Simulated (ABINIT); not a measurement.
# Sr3SnO (Pm-3m): zone-centre phonons, part 3 of 3

Aim: the zone-centre modes of Sr3SnO (Pm-3m).

ABINIT 10.8.3; DFT LDA, scalar-relativistic, plane waves, PseudoDojo norm-conserving pseudopotentials.

So far. Step 3 (Relaxation): The volume changes by -5.6 % in this run and stands -5.6 % from the first cell. Step 5 (Zone-centre response): The acoustic modes at Γ come out as far as 1.7 cm⁻¹ from zero, where they should vanish, a small numerical error. The relaxed cell has a = 5.022 Å (conventional setting).

**6. Zone-centre analysis**

anaddb reads the merged derivatives and imposes the acoustic sum rule.

anaddb.abi reads:

```
ddb_filepath "gamma_DDB"
output_file "anaddb.abo"
outdata_prefix "anaddb"
asr 1
chneut 1
enunit 2
eivec 1
nph1l 1
qph1l 0.0 0.0 0.0 1.0
```

mrgddb.in reads:

```
gamma_DDB
merged
2
dfpt_gammao_DDB
gso_DDB
```

Command:

```
$ mrgddb < mrgddb.in > mrgddb.log
$ OMP_NUM_THREADS=1 anaddb anaddb.abi > anaddb.log
```

anaddb.abo, the main output file:

```text
-outvars_anaddb: echo values of input variables ----------------------

 Miscellaneous information :
      enunit         2
       eivec         1
         asr         1
 First list of wavevector (reduced coord.) :
       nph1l         1
       qph1l
                     0.00000000E+00  0.00000000E+00  0.00000000E+00    1.000E+00

================================================================================

 read the DDB information and perform some checks

  ==== Info on the Cryst% object ====
 Real(R)+Recip(G) space primitive vectors, cartesian coordinates (Bohr,Bohr^-1):
 R(1)=  9.4907825  0.0000000  0.0000000  G(1)=  0.1053654  0.0000000  0.0000000
 R(2)=  0.0000000  9.4907825  0.0000000  G(2)=  0.0000000  0.1053654  0.0000000
 R(3)=  0.0000000  0.0000000  9.4907825  G(3)=  0.0000000  0.0000000  0.1053654
 Unit cell volume ucvol=  8.5488178E+02 bohr^3
 Angles (23,13,12)=  9.00000000E+01  9.00000000E+01  9.00000000E+01 degrees
 Time-reversal symmetry is present
 Reduced atomic positions [iatom, xred, symbol]:
    1)    0.0000000  0.5000000  0.5000000  Sr
    2)    0.5000000  0.0000000  0.5000000  Sr
    3)    0.5000000  0.5000000  0.0000000  Sr
    4)    0.0000000  0.0000000  0.0000000  Sn
    5)    0.5000000  0.5000000  0.5000000   O

 DDB file with 3 blocks has been read.

================================================================================

 Treat the first list of vectors

  Phonon wavevector (reduced coordinates) :  0.00000  0.00000  0.00000
 Phonon energies in Hartree :
   0.000000E+00  0.000000E+00  0.000000E+00  3.905208E-04  3.905208E-04
   3.905208E-04  4.120582E-04  4.120582E-04  4.120582E-04  7.559644E-04
   7.559644E-04  7.559644E-04  1.196472E-03  1.196472E-03  1.196472E-03
 Phonon energies in meV     :
-  0.000000E+00  0.000000E+00  0.000000E+00  1.062661E+01  1.062661E+01
-  1.062661E+01  1.121268E+01  1.121268E+01  1.121268E+01  2.057084E+01
-  2.057084E+01  2.057084E+01  3.255766E+01  3.255766E+01  3.255766E+01
 Phonon frequencies in cm-1    :
-  0.000000E+00  0.000000E+00  0.000000E+00  8.570941E+01  8.570941E+01
-  8.570941E+01  9.043632E+01  9.043632E+01  9.043632E+01  1.659150E+02
-  1.659150E+02  1.659150E+02  2.625952E+02  2.625952E+02  2.625952E+02
 Phonon frequencies in Thz     :
-  0.000000E+00  0.000000E+00  0.000000E+00  2.569503E+00  2.569503E+00
-  2.569503E+00  2.711213E+00  2.711213E+00  2.711213E+00  4.974007E+00
-  4.974007E+00  4.974007E+00  7.872406E+00  7.872406E+00  7.872406E+00
 Phonon energies in Kelvin  :
-  0.000000E+00  0.000000E+00  0.000000E+00  1.233167E+02  1.233167E+02
-  1.233167E+02  1.301177E+02  1.301177E+02  1.301177E+02  2.387147E+02
-  2.387147E+02  2.387147E+02  3.778159E+02  3.778159E+02  3.778159E+02

 Eigendisplacements
 (will be given, for each mode : in cartesian coordinates
   for each atom the real part of the displacement vector,
   then the imaginary part of the displacement vector - absolute values smaller than 1.0d-7 are set to zero)
  Mode number    1   Energy    0.000000E+00
 Attention : low frequency mode.
   (Could be unstable or acoustic mode)
-  1  0.00000000E+00  0.00000000E+00  1.17466341E-03
-     0.00000000E+00  0.00000000E+00  0.00000000E+00
-  2  0.00000000E+00  0.00000000E+00  1.17466341E-03
-     0.00000000E+00  0.00000000E+00  0.00000000E+00
-  3  0.00000000E+00  0.00000000E+00  1.17466330E-03
-     0.00000000E+00  0.00000000E+00  0.00000000E+00
-  4  0.00000000E+00  0.00000000E+00  1.17466379E-03
-     0.00000000E+00  0.00000000E+00  0.00000000E+00
-  5  0.00000000E+00  0.00000000E+00  1.17466341E-03
-     0.00000000E+00  0.00000000E+00  0.00000000E+00
  Mode number    2   Energy    0.000000E+00
 Attention : low frequency mode.
   (Could be unstable or acoustic mode)
-  1  0.00000000E+00 -1.17466341E-03  0.00000000E+00
-     0.00000000E+00  0.00000000E+00  0.00000000E+00
-  2  0.00000000E+00 -1.17466330E-03  0.00000000E+00
-     0.00000000E+00  0.00000000E+00  0.00000000E+00
-  3  0.00000000E+00 -1.17466341E-03  0.00000000E+00
-     0.00000000E+00  0.00000000E+00  0.00000000E+00
-  4  0.00000000E+00 -1.17466379E-03  0.00000000E+00
-     0.00000000E+00  0.00000000E+00  0.00000000E+00
-  5  0.00000000E+00 -1.17466341E-03  0.00000000E+00
-     0.00000000E+00  0.00000000E+00  0.00000000E+00
  Mode number    3   Energy    0.000000E+00
 Attention : low frequency mode.
   (Could be unstable or acoustic mode)
-  1  1.17466330E-03  0.00000000E+00  0.00000000E+00
-     0.00000000E+00  0.00000000E+00  0.00000000E+00
-  2  1.17466341E-03  0.00000000E+00  0.00000000E+00
-     0.00000000E+00  0.00000000E+00  0.00000000E+00
-  3  1.17466341E-03  0.00000000E+00  0.00000000E+00
-     0.00000000E+00  0.00000000E+00  0.00000000E+00
-  4  1.17466379E-03  0.00000000E+00  0.00000000E+00
-     0.00000000E+00  0.00000000E+00  0.00000000E+00
-  5  1.17466341E-03  0.00000000E+00  0.00000000E+00
-     0.00000000E+00  0.00000000E+00  0.00000000E+00
  Mode number    4   Energy    3.905208E-04
-  1  0.00000000E+00  0.00000000E+00  1.76930753E-03
-     0.00000000E+00  0.00000000E+00  0.00000000E+00
-  2  0.00000000E+00  0.00000000E+00 -1.76930753E-03
-     0.00000000E+00  0.00000000E+00  0.00000000E+00
-  3  0.00000000E+00  0.00000000E+00  0.00000000E+00
-     0.00000000E+00  0.00000000E+00  0.00000000E+00
-  4  0.00000000E+00  0.00000000E+00  0.00000000E+00
-     0.00000000E+00  0.00000000E+00  0.00000000E+00
-  5  0.00000000E+00  0.00000000E+00  0.00000000E+00
-     0.00000000E+00  0.00000000E+00  0.00000000E+00
  Mode number    5   Energy    3.905208E-04
-  1  0.00000000E+00  1.76930753E-03  0.00000000E+00
-     0.00000000E+00  0.00000000E+00  0.00000000E+00
-  2  0.00000000E+00  0.00000000E+00  0.00000000E+00
-     0.00000000E+00  0.00000000E+00  0.00000000E+00
-  3  0.00000000E+00 -1.76930753E-03  0.00000000E+00
-     0.00000000E+00  0.00000000E+00  0.00000000E+00
-  4  0.00000000E+00  0.00000000E+00  0.00000000E+00
-     0.00000000E+00  0.00000000E+00  0.00000000E+00
-  5  0.00000000E+00  0.00000000E+00  0.00000000E+00
-     0.00000000E+00  0.00000000E+00  0.00000000E+00
  Mode number    6   Energy    3.905208E-04
-  1  0.00000000E+00  0.00000000E+00  0.00000000E+00
-     0.00000000E+00  0.00000000E+00  0.00000000E+00
-  2  1.76930753E-03  0.00000000E+00  0.00000000E+00
-     0.00000000E+00  0.00000000E+00  0.00000000E+00
-  3 -1.76930753E-03  0.00000000E+00  0.00000000E+00
-     0.00000000E+00  0.00000000E+00  0.00000000E+00
-  4  0.00000000E+00  0.00000000E+00  0.00000000E+00
-     0.00000000E+00  0.00000000E+00  0.00000000E+00
-  5  0.00000000E+00  0.00000000E+00  0.00000000E+00
-     0.00000000E+00  0.00000000E+00  0.00000000E+00
  Mode number    7   Energy    4.120582E-04
-  1  0.00000000E+00  0.00000000E+00 -7.69353181E-04
-     0.00000000E+00  0.00000000E+00  0.00000000E+00
-  2  0.00000000E+00  0.00000000E+00 -7.69353181E-04
-     0.00000000E+00  0.00000000E+00  0.00000000E+00
-  3  0.00000000E+00  0.00000000E+00 -8.21625235E-04
-     0.00000000E+00  0.00000000E+00  0.00000000E+00
-  4  0.00000000E+00  0.00000000E+00  1.79645883E-03
-     0.00000000E+00  0.00000000E+00  0.00000000E+00
-  5  0.00000000E+00  0.00000000E+00 -4.02855651E-04
-     0.00000000E+00  0.00000000E+00  0.00000000E+00
  Mode number    8   Energy    4.120582E-04
-  1  0.00000000E+00  7.69353181E-04  0.00000000E+00
-     0.00000000E+00  0.00000000E+00  0.00000000E+00
-  2  0.00000000E+00  8.21625235E-04  0.00000000E+00
-     0.00000000E+00  0.00000000E+00  0.00000000E+00
-  3  0.00000000E+00  7.69353181E-04  0.00000000E+00
-     0.00000000E+00  0.00000000E+00  0.00000000E+00
-  4  0.00000000E+00 -1.79645883E-03  0.00000000E+00
-     0.00000000E+00  0.00000000E+00  0.00000000E+00
-  5  0.00000000E+00  4.02855651E-04  0.00000000E+00
-     0.00000000E+00  0.00000000E+00  0.00000000E+00
  Mode number    9   Energy    4.120582E-04
-  1  8.21625235E-04  0.00000000E+00  0.00000000E+00
-     0.00000000E+00  0.00000000E+00  0.00000000E+00
-  2  7.69353181E-04  0.00000000E+00  0.00000000E+00
-     0.00000000E+00  0.00000000E+00  0.00000000E+00
-  3  7.69353181E-04  0.00000000E+00  0.00000000E+00
-     0.00000000E+00  0.00000000E+00  0.00000000E+00
-  4 -1.79645883E-03  0.00000000E+00  0.00000000E+00
-     0.00000000E+00  0.00000000E+00  0.00000000E+00
-  5  4.02855651E-04  0.00000000E+00  0.00000000E+00
-     0.00000000E+00  0.00000000E+00  0.00000000E+00
  Mode number   10   Energy    7.559644E-04
-  1  0.00000000E+00  0.00000000E+00  1.05498416E-03
-     0.00000000E+00  0.00000000E+00  0.00000000E+00
-  2  0.00000000E+00  0.00000000E+00  1.05498416E-03
-     0.00000000E+00  0.00000000E+00  0.00000000E+00
-  3  0.00000000E+00  0.00000000E+00 -1.99951473E-03
-     0.00000000E+00  0.00000000E+00  0.00000000E+00
-  4  0.00000000E+00  0.00000000E+00 -2.14914314E-05
-     0.00000000E+00  0.00000000E+00  0.00000000E+00
-  5  0.00000000E+00  0.00000000E+00 -4.45436155E-04
-     0.00000000E+00  0.00000000E+00  0.00000000E+00
  Mode number   11   Energy    7.559644E-04
-  1  0.00000000E+00 -1.05498416E-03  0.00000000E+00
-     0.00000000E+00  0.00000000E+00  0.00000000E+00
-  2  0.00000000E+00  1.99951473E-03  0.00000000E+00
-     0.00000000E+00  0.00000000E+00  0.00000000E+00
-  3  0.00000000E+00 -1.05498416E-03  0.00000000E+00
-     0.00000000E+00  0.00000000E+00  0.00000000E+00
-  4  0.00000000E+00  2.14914314E-05  0.00000000E+00
-     0.00000000E+00  0.00000000E+00  0.00000000E+00
-  5  0.00000000E+00  4.45436155E-04  0.00000000E+00
-     0.00000000E+00  0.00000000E+00  0.00000000E+00
  Mode number   12   Energy    7.559644E-04
-  1  1.99951473E-03  0.00000000E+00  0.00000000E+00
-     0.00000000E+00  0.00000000E+00  0.00000000E+00
-  2 -1.05498416E-03  0.00000000E+00  0.00000000E+00
-     0.00000000E+00  0.00000000E+00  0.00000000E+00
-  3 -1.05498416E-03  0.00000000E+00  0.00000000E+00
-     0.00000000E+00  0.00000000E+00  0.00000000E+00
-  4  2.14914314E-05  0.00000000E+00  0.00000000E+00
-     0.00000000E+00  0.00000000E+00  0.00000000E+00
-  5  4.45436155E-04  0.00000000E+00  0.00000000E+00
-     0.00000000E+00  0.00000000E+00  0.00000000E+00
  Mode number   13   Energy    1.196472E-03
-  1  0.00000000E+00  0.00000000E+00  2.13820330E-04
-     0.00000000E+00  0.00000000E+00  0.00000000E+00
-  2  0.00000000E+00  0.00000000E+00  2.13820330E-04
-     0.00000000E+00  0.00000000E+00  0.00000000E+00
-  3  0.00000000E+00  0.00000000E+00  4.56001388E-04
-     0.00000000E+00  0.00000000E+00  0.00000000E+00
-  4  0.00000000E+00  0.00000000E+00  1.16686135E-04
-     0.00000000E+00  0.00000000E+00  0.00000000E+00
-  5  0.00000000E+00  0.00000000E+00 -5.70499693E-03
-     0.00000000E+00  0.00000000E+00  0.00000000E+00
  Mode number   14   Energy    1.196472E-03
-  1  0.00000000E+00  2.13820329E-04  0.00000000E+00
-     0.00000000E+00  0.00000000E+00  0.00000000E+00
-  2  0.00000000E+00  4.56001388E-04  0.00000000E+00
-     0.00000000E+00  0.00000000E+00  0.00000000E+00
-  3  0.00000000E+00  2.13820329E-04  0.00000000E+00
-     0.00000000E+00  0.00000000E+00  0.00000000E+00
-  4  0.00000000E+00  1.16686135E-04  0.00000000E+00
-     0.00000000E+00  0.00000000E+00  0.00000000E+00
-  5 -2.53005331E-07 -5.70499692E-03  0.00000000E+00
-     0.00000000E+00  0.00000000E+00  0.00000000E+00
  Mode number   15   Energy    1.196472E-03
-  1  4.56001388E-04  0.00000000E+00  0.00000000E+00
-     0.00000000E+00  0.00000000E+00  0.00000000E+00
-  2  2.13820329E-04  0.00000000E+00  0.00000000E+00
-     0.00000000E+00  0.00000000E+00  0.00000000E+00
-  3  2.13820329E-04  0.00000000E+00  0.00000000E+00
-     0.00000000E+00  0.00000000E+00  0.00000000E+00
-  4  1.16686135E-04  0.00000000E+00  0.00000000E+00
-     0.00000000E+00  0.00000000E+00  0.00000000E+00
-  5 -5.70499692E-03  2.53005331E-07  0.00000000E+00
-     0.00000000E+00  0.00000000E+00  0.00000000E+00

 Analysis of degeneracies and characters (maximum tolerance=1.00E-06 a.u.)
 For each vibration mode, or group of modes if degenerate,
 the characters are given for each symmetry operation (see the list in the log file).
 Symmetry characters of vibration mode #   1
       degenerate with vibration modes #   2 to    3
  3.0 -3.0 -1.0  1.0 -1.0  1.0 -1.0  1.0  1.0 -1.0 -1.0  1.0  1.0 -1.0 -1.0  1.0
  0.0 -0.0  0.0 -0.0 -0.0  0.0 -0.0  0.0  1.0 -1.0 -1.0  1.0 -1.0  1.0  1.0 -1.0
  0.0 -0.0 -0.0  0.0 -0.0  0.0  0.0 -0.0  1.0 -1.0  1.0 -1.0 -1.0  1.0 -1.0  1.0
 Symmetry characters of vibration mode #   4
       degenerate with vibration modes #   5 to    6
  3.0 -3.0 -1.0  1.0 -1.0  1.0 -1.0  1.0 -1.0  1.0  1.0 -1.0 -1.0  1.0  1.0 -1.0
  0.0 -0.0  0.0 -0.0 -0.0  0.0 -0.0  0.0 -1.0  1.0  1.0 -1.0  1.0 -1.0 -1.0  1.0
  0.0 -0.0 -0.0  0.0 -0.0  0.0  0.0 -0.0 -1.0  1.0 -1.0  1.0  1.0 -1.0  1.0 -1.0
 Symmetry characters of vibration mode #   7
       degenerate with vibration modes #   8 to    9
  3.0 -3.0 -1.0  1.0 -1.0  1.0 -1.0  1.0  1.0 -1.0 -1.0  1.0  1.0 -1.0 -1.0  1.0
 -0.0  0.0 -0.0  0.0  0.0 -0.0  0.0 -0.0  1.0 -1.0 -1.0  1.0 -1.0  1.0  1.0 -1.0
 -0.0  0.0  0.0 -0.0  0.0 -0.0 -0.0  0.0  1.0 -1.0  1.0 -1.0 -1.0  1.0 -1.0  1.0
 Symmetry characters of vibration mode #  10
       degenerate with vibration modes #  11 to   12
  3.0 -3.0 -1.0  1.0 -1.0  1.0 -1.0  1.0  1.0 -1.0 -1.0  1.0  1.0 -1.0 -1.0  1.0
 -0.0  0.0 -0.0  0.0  0.0 -0.0  0.0 -0.0  1.0 -1.0 -1.0  1.0 -1.0  1.0  1.0 -1.0
 -0.0  0.0  0.0 -0.0  0.0 -0.0 -0.0  0.0  1.0 -1.0  1.0 -1.0 -1.0  1.0 -1.0  1.0
 Symmetry characters of vibration mode #  13
       degenerate with vibration modes #  14 to   15
  3.0 -3.0 -1.0  1.0 -1.0  1.0 -1.0  1.0  1.0 -1.0 -1.0  1.0  1.0 -1.0 -1.0  1.0
 -0.0  0.0 -0.0  0.0  0.0 -0.0  0.0 -0.0  1.0 -1.0 -1.0  1.0 -1.0  1.0  1.0 -1.0
 -0.0  0.0  0.0 -0.0  0.0 -0.0 -0.0  0.0  1.0 -1.0  1.0 -1.0 -1.0  1.0 -1.0  1.0
-
```

It took 0.56 s on 1 thread of Arm Neoverse N1, shared host.

This step gave:

```
highest optical zone-centre mode (no LO-TO term) : 262.6 cm⁻¹
lowest optical zone-centre mode                  : 85.71 cm⁻¹
```

No LO-TO term; unit eigenvectors of the mass-weighted matrix, from anaddb's displacements. The modes at Γ (shares of kinetic energy by element, %):

| mode | frequency (cm⁻¹) | symmetry | Sr % | Sn % | O % |
| --- | --- | --- | --- | --- | --- |
| 1 | 0.0 | acoustic | 66 | 30 | 4 |
| 2 | 0.0 | acoustic | 66 | 30 | 4 |
| 3 | 0.0 | acoustic | 66 | 30 | 4 |
| 4 | 85.7 | T2u | 100 | 0 | 0 |
| 5 | 85.7 | T2u | 100 | 0 | 0 |
| 6 | 85.7 | T2u | 100 | 0 | 0 |
| 7 | 90.4 | T1u | 30 | 70 | 0 |
| 8 | 90.4 | T1u | 30 | 70 | 0 |
| 9 | 90.4 | T1u | 30 | 70 | 0 |
| 10 | 165.9 | T1u | 99 | 0 | 1 |
| 11 | 165.9 | T1u | 99 | 0 | 1 |
| 12 | 165.9 | T1u | 99 | 0 | 1 |
| 13 | 262.6 | T1u | 5 | 0 | 95 |
| 14 | 262.6 | T1u | 5 | 0 | 95 |
| 15 | 262.6 | T1u | 5 | 0 | 95 |

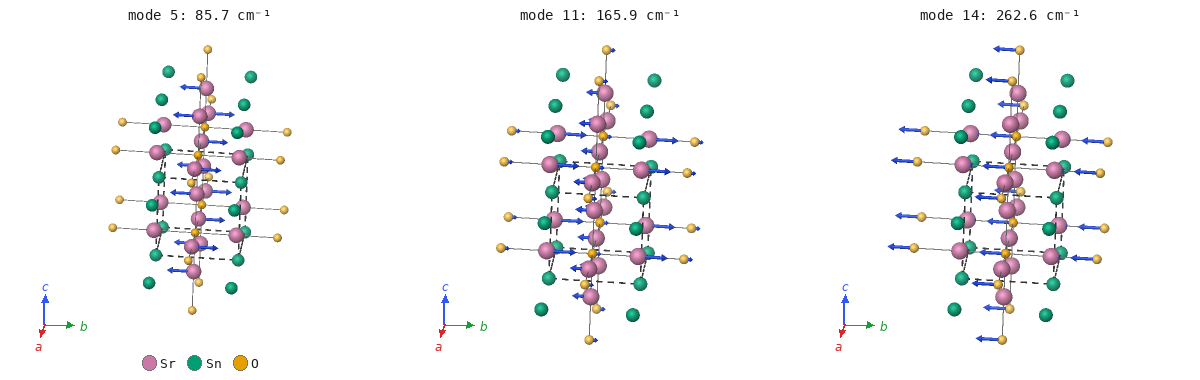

Displacement patterns of modes 5, 11 and 14 at Γ; arrows are exaggerated. 2×1×2 cells are drawn. Some periodic images of atoms are drawn too.

The rule moves no optical mode by more than 0.3 cm⁻¹.

**7. Outcome**

| Item | Value |
| --- | --- |
| space group after relaxation | Pm-3m |
| volume per atom | 25.3 Å³ |
| highest optical zone-centre mode (no LO-TO term) | 262.6 cm⁻¹ |
| lowest optical zone-centre mode | 85.7 cm⁻¹ |
| imaginary optical modes at the zone centre (no q mesh in this session) | none |

What this shows: At the LDA level the optical modes of Sr3SnO (Pm-3m) at the zone centre run from 86 to 263 cm⁻¹. These are harmonic frequencies at zero temperature: anharmonic shifts and linewidths and thermal expansion are left out. In a metal the frequencies hang on the k mesh and the smearing, most of all near Kohn anomalies. The published file for Sn has no f projectors, which tends to make oxide cells too large. The relaxed cell is 6 % smaller in volume than the measured one, and all results belong to that cell.

[Host names and launcher messages were left out of these logs when they were recorded.]

[Logs are printed without paths, hosts, clocks, repeated set-up lines and the standing remarks that a program may print on its own settings, such as how far it seeks lower states.]

[Hosts, paths, dates, database ids (printed as entryN), source tags and the programs' standing remarks are cut or masked in the printed files.]
